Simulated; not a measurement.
# Phonon dispersion of Pd

Palladium (Pd, space group Fm3̄m, No. 225), with a = 3.875 Å. The phonons were computed with PBEsol from force constants that density-functional perturbation theory gave on 4 × 4 × 4 wavevectors (a plane-wave cutoff of 420 eV and 24 × 24 × 24 k-points), at the computed lattice constants. The density of states is smoothed a little.

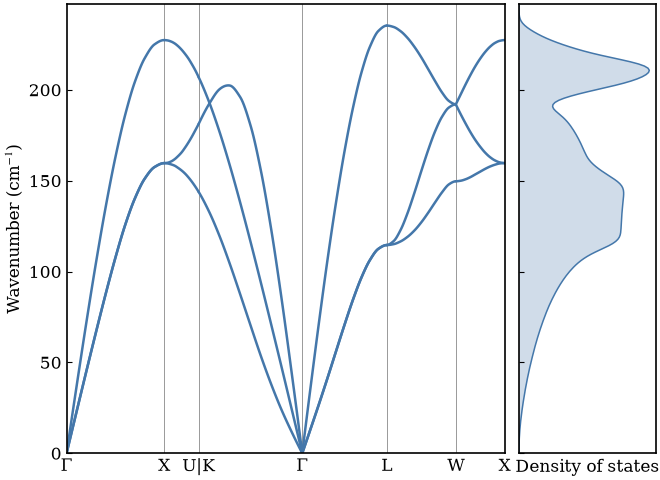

**Which of the acoustic branches coincide along a line from Γ?** Along Γ–X, for example, the two lowest branches coincide: they are the transverse acoustic pair, which reaches 160 cm⁻¹ at X.

**What is the highest frequency on the path, in cm⁻¹ and in meV?** 235 cm⁻¹, which is 29.2 meV.

**How many atoms does the primitive cell hold, judging by the number of branches?** One: there are 3 branches, three for each atom.

**What do the slopes of the acoustic branches at Γ tell?** The slopes of the acoustic branches next to Γ give speeds of sound towards X of 2.6 km/s for the two transverse waves and 4.2 km/s for the longitudinal one.

Run time: 5.5 min on 4 threads of Arm Neoverse V2, shared host (DFPT phonons, PBEsol, Pd, 1 atom, k-mesh 24×24×24, cutoff 420 eV, q-mesh 4×4×4).
